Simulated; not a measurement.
# Li₅In₄ in the zone of its parent lattice

Li₅In₄ (space group P3̄m1, No. 164), a = 4.746 Å and c = 8.843 Å. Its primitive cell is 9 times as large as that of a simpler lattice with one atom a cell, if the elements that take turns on its sites are counted as one. The map shows how much of each wave vector k of the small cell the states hold. For this picture levels are drawn 200 meV wide (full width at half height); bright means much weight. Calculated with the LDA functional (a plane-wave cutoff of 420 eV and 12 × 12 × 4 k-points). Zero is the Fermi level. Labels are those of the small cell's zone, taken as ideal and cubic; the true cell departs from that a little, so points that a cubic lattice makes alike can differ here.

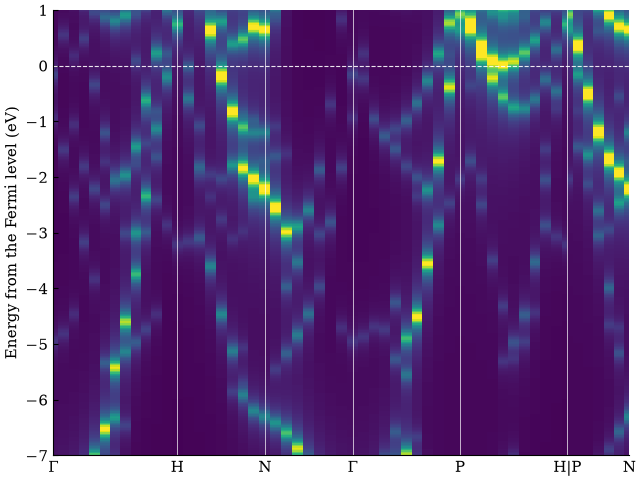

Between −5.0 eV and the Fermi level, 16 % of the weight lies in levels that hold at least 0.8 of a state (levels at one energy counted together), and 51 % in levels under half. So most of the filled weight in this range is shared among several levels. Deeper bands aren't counted, and may be mixed less or more.

## Exercises

1. Why are some of the bands faint?

## Answers

1. The true cell is nine times as large, so nine wave vectors of the small cell fold onto one, and the order mixes their states. A state's shares over them add up to one. A state that is faint here has its weight at the others.

Spin–orbit coupling is left out; with In it would split and shift some states. The structure is taken as given: this run doesn't tell whether it is the form that the compound takes at room conditions.

Run time: 16 s on 4 threads of Intel Xeon Platinum 8488C (Sapphire Rapids), shared host (SCF, states at listed k-points, bands and DOS, LDA, Li5In4, 9 atoms, k-mesh 12×12×4, cutoff 420 eV, dense mesh 12×12×6).
